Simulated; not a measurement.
# SiOF radical: functionals against CCSD(T) at one geometry

A test off equilibrium: a structure displaced at random from a GFN2-xTB minimum is computed at several levels, and each is set against CCSD(T).

Method: single points in def2-TZVPP; program: unnamed code, Gaussian basis.

Correlated methods freeze the cores. Orbitals are unrestricted. B3LYP uses VWN-RPA correlation.

## (1) Starting geometry

3 atoms, charge 0, spin multiplicity 2.

Atoms are counted from 1 here; the program's logs count them from 0.

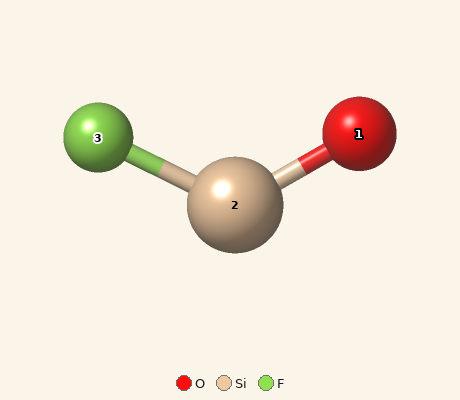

Start geometry, drawn with oxygen red, silicon light orange, fluorine green; atoms are numbered from 1 in the order of the file.

Geometry (Å):

```xyz
3

O     0.2881    1.3194    0.2407
Si    0.4358   -0.1801    0.1754
F    -0.6461   -1.1594   -0.4978
```

## (2) CCSD(T)/def2-TZVPP

Input file run/in.yaml:

```yaml
crystal:
  periodic: [false, false, false]
  atoms:
    - {symbol: O, position_ang: [0.288100, 1.319400, 0.240700]}
    - {symbol: Si, position_ang: [0.435800, -0.180100, 0.175400]}
    - {symbol: F, position_ang: [-0.646100, -1.159400, -0.497800]}
basis:
  gaussian: {orbitals: def2-TZVPP}
magnetization: {spin_polarized: true, initial_magnetization: 1}
correlation: {method: ccsd_t}
scf: {omitted_lower_state_checks: [cluster_reference]}
output: {forces: true}
```

The command line of these runs was not kept.

Output, cut to the lines that bear on the results:

```text
Functional definition: HF
  name "HF"
  cite "Fock, Z. Phys. 61, 126 (1930) doi:10.1007/BF01340294"
  parent pbe
[...]
660 factors; integrals over basis functions are off by at most 1.4e-3 eV
[...]
mean field -12608.34020983 eV, -463.3479564711 hartree, gradient 2.5e-6 eV, S^2 0.765125; 6 other end points of the search recorded, 0 dependent functions left out
7 core orbitals not correlated: weight in the atoms' cores, before any rotation towards them, 1.000 or more for the frozen orbitals, at most 0.000 for the correlated occupied ones
reference -12608.34020983 eV, -463.3479564711 hartree; 9, 8 occupied and 88, 89 virtual orbitals, 660 factors
second order -15.76783135 eV of doubles, -0.00000000 eV of singles
cycle   1  -15.14244092 eV  change    6.3e-1 eV  update   1.2e-1
[...]
cycle  17  -15.71505340 eV  change   -6.7e-7 eV  update   7.8e-7
perturbative correction -0.64854280 eV, -0.0238335082 hartree
[...]
Total energy: -12624.70380602 eV, -463.9493075397 hartree
Atom 0 at     0.288100     1.319400     0.240700 Å, force     0.051201     1.198100     0.142723 eV/Å
Atom 1 at     0.435800    -0.180100     0.175400 Å, force    -0.564821    -1.428483    -0.439742 eV/Å
Atom 2 at    -0.646100    -1.159400    -0.497800 Å, force     0.513619     0.230384     0.297019 eV/Å
Dipole moment:     0.206269    -0.504877     0.061779 e Å
Checks for a lower state left out: cluster_reference
```

Wall time 35 s (4 threads, shared host); peak memory 1.1 GiB.

## (3) PBE0-D4/def2-TZVPP

run/in.yaml, as its differences from that of step 2:

```diff
@@ -9,4 +9,3 @@
 magnetization: {spin_polarized: true, initial_magnetization: 1}
-correlation: {method: ccsd_t}
-scf: {omitted_lower_state_checks: [cluster_reference]}
-output: {forces: true}
+hamiltonian: {xc: pbe0, dispersion: d4}
+output: {forces: true, orbitals: {seedname: orbitals}}
```

The log in run was not kept; the run's report gives a total energy of -12636.240328 eV.

Wall time 0.85 s (4 threads, shared host); peak memory 0.16 GiB.

## (4) wB97M-V/def2-TZVPP

run/in.yaml, as its differences from that of step 3:

```diff
@@ -9,3 +9,3 @@
 magnetization: {spin_polarized: true, initial_magnetization: 1}
-hamiltonian: {xc: pbe0, dispersion: d4}
-output: {forces: true, orbitals: {seedname: orbitals}}
+hamiltonian: {xc: {name: wB97M-V}}
+output: {forces: true}
```

Output, cut to the lines that bear on the results:

```text
Functional definition: wB97M-V
  name "wB97M-V"
  cite "Mardirossian & Head-Gordon, J. Chem. Phys. 144, 214110 (2016) doi:10.1063/1.4952647"
  cite "Becke, J. Chem. Phys. 107, 8554 (1997) doi:10.1063/1.475007"
  cite "Vydrov & Van Voorhis, J. Chem. Phys. 133, 244103 (2010) doi:10.1063/1.3521275"
  # Of w^i u^j: cxij and so on, Table III.
[...]
  gx(w, u) = 1 - cx + cx01*u + cx10*w
  gss(w, u) = css00 + css04*u^4 + css10*w + css20*w^2 + css43*w^4*u^3
  gos(w, u) = cos00 + cos10*w + (cos20 + cos21*u)*w^2 + (cos60 + cos61*u)*w^6
[...]
      + integral(e_c_pw_mod_opposite_spin*gos(b97_w_opposite, b97_u_opposite)) + vv10(b, c)
598 factors; their error is unknown
106 factors; integrals over basis functions are off by at most 5.4e-5 eV
[...]
mean field -12642.75395578 eV, -464.6126383083 hartree, gradient 4.1e-5 eV, S^2 0.754014; 0 other end points of the search recorded, 0 dependent functions left out
[...]
reference -12642.75398926 eV, -464.6126395390 hartree; 16, 15 occupied and 88, 89 virtual orbitals, 598 factors
Total energy: -12642.75398926 eV, -464.6126395390 hartree
Atom 0 at     0.288100     1.319400     0.240700 Å, force     0.056585     0.754517     0.102906 eV/Å
Atom 1 at     0.435800    -0.180100     0.175400 Å, force    -0.437276    -0.917675    -0.322323 eV/Å
Atom 2 at    -0.646100    -1.159400    -0.497800 Å, force     0.380691     0.163159     0.219417 eV/Å
Dipole moment:     0.214604    -0.534929     0.063347 e Å
```

Wall time 3.1 s (4 threads, shared host); peak memory 0.24 GiB.

## (5) r2SCAN-D4/def2-TZVPP

run/in.yaml, as its differences from that of step 4:

```diff
@@ -9,3 +9,3 @@
 magnetization: {spin_polarized: true, initial_magnetization: 1}
-hamiltonian: {xc: {name: wB97M-V}}
+hamiltonian: {xc: r2scan, dispersion: d4}
 output: {forces: true}
```

The log in run was not kept; the run's report gives a total energy of -12641.667905 eV.

Wall time 1.9 s (4 threads, shared host); peak memory 0.17 GiB.

## (6) PBE-D4/def2-TZVPP

run/in.yaml, as its differences from that of step 5:

```diff
@@ -9,3 +9,3 @@
 magnetization: {spin_polarized: true, initial_magnetization: 1}
-hamiltonian: {xc: r2scan, dispersion: d4}
+hamiltonian: {xc: pbe, dispersion: d4}
 output: {forces: true}
```

The log in run was not kept; the run's report gives a total energy of -12635.907451 eV.

Wall time 0.8 s (4 threads, shared host); peak memory 0.13 GiB.

## (7) B3LYP-D4/def2-TZVPP

run/in.yaml, as its differences from that of step 6:

```diff
@@ -9,3 +9,3 @@
 magnetization: {spin_polarized: true, initial_magnetization: 1}
-hamiltonian: {xc: pbe, dispersion: d4}
+hamiltonian: {xc: {name: B3LYP}, dispersion: d4}
 output: {forces: true}
```

The log in run was not kept; the run's report gives a total energy of -12644.962366 eV.

Run time: 0.85 s. Hardware: 4 threads, shared host; peak memory 0.16 GiB.

## (8) SPW92/def2-TZVPP

run/in.yaml, as its differences from that of step 7:

```diff
@@ -9,3 +9,3 @@
 magnetization: {spin_polarized: true, initial_magnetization: 1}
-hamiltonian: {xc: {name: B3LYP}, dispersion: d4}
+hamiltonian: {xc: lda}
 output: {forces: true}
```

The log in run was not kept; the run's report gives a total energy of -12581.409841 eV.

Run time: 0.45 s. Hardware: 4 threads, shared host; peak memory 0.13 GiB.

## (9) Comparison

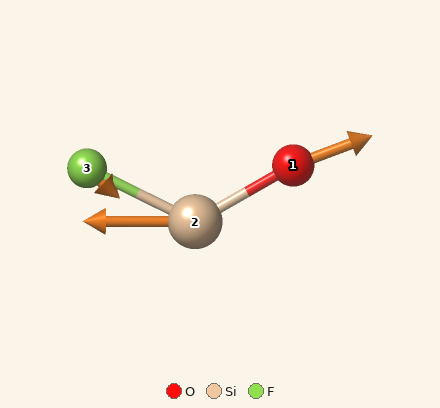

Forces at CCSD(T); the longest arrow is 1.60 eV/Å.

```csv
method,RMS force component (eV/Å),RMS error against CCSD(T) (eV/Å),angle to CCSD(T) forces (°),dipole (D)
CCSD(T),0.701,reference,reference,2.64
PBE0-D4,0.493,0.246,12.9,2.69
wB97M-V,0.464,0.240,4.1,2.79
r2SCAN-D4,0.554,0.148,2.0,2.61
PBE-D4,0.769,0.382,29.7,2.43
B3LYP-D4,0.538,0.181,7.4,2.63
SPW92,0.568,0.134,1.5,2.47
```

Energy less the free neutral atoms in their ground states at the same level (atoms from separate runs):

Differences are taken before rounding.

```csv
method,rung,energy less atoms (eV),from CCSD(T) (eV)
SPW92,LDA,-14.387,-2.963
PBE-D4,GGA,-12.499,-1.076
r2SCAN-D4,meta-GGA,-12.115,-0.691
PBE0-D4,hybrid,-11.674,-0.251
B3LYP-D4,hybrid,-11.845,-0.421
wB97M-V,range-separated hybrid,-11.910,-0.487
Hartree-Fock,wavefunction,-7.339,+4.085
MP2,wavefunction,-12.345,-0.921
CCSD,wavefunction,-11.014,+0.410
CCSD(T),wavefunction,-11.423,0
```

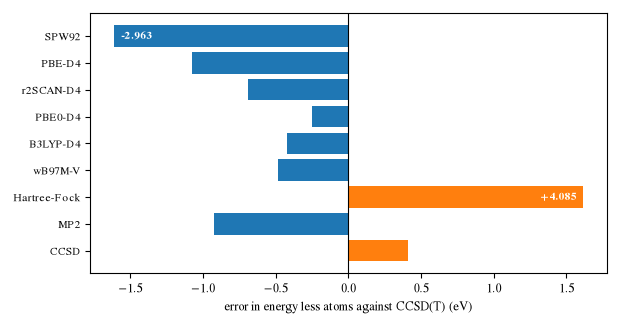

Deviations from CCSD(T), method by method. Bars with a number in them are cut short.

What each level took, beside its miss in the forces (shared host):

```csv
method,time,RMS force error (eV/Å)
CCSD(T),35 s,0
PBE0-D4,0.85 s,0.246
wB97M-V,3.1 s,0.240
r2SCAN-D4,1.9 s,0.148
PBE-D4,0.8 s,0.382
B3LYP-D4,0.85 s,0.181
SPW92,0.45 s,0.134
```

## (10) Results

| quantity | value |
| --- | --- |
| energy less free atoms, CCSD(T)/def2-TZVPP | -11.423 eV |
| RMS force component | 0.464 to 0.769 eV/Å over the methods |
| RMS force error | PBE0-D4 0.246, wB97M-V 0.240, r2SCAN-D4 0.148, PBE-D4 0.382, B3LYP-D4 0.181, SPW92 0.134 eV/Å |
| HOMO and LUMO, PBE0-D4 | -8.43 and -4.56 eV |
| T1 diagnostic | 0.024 |

Against CCSD(T) the functionals' energies less atoms differ by -2.963 to -0.251 eV, PBE-D4 by -1.076 eV. A larger basis would deepen the CCSD(T) value, while the functionals are nearly converged already, so the order here is not reliable. The forces of SPW92 come nearest to CCSD(T), those of PBE-D4 are farthest. Frozen-core CCSD(T) forces in triple zeta carry basis errors of their own, and this is one geometry, so small gaps rank nothing.
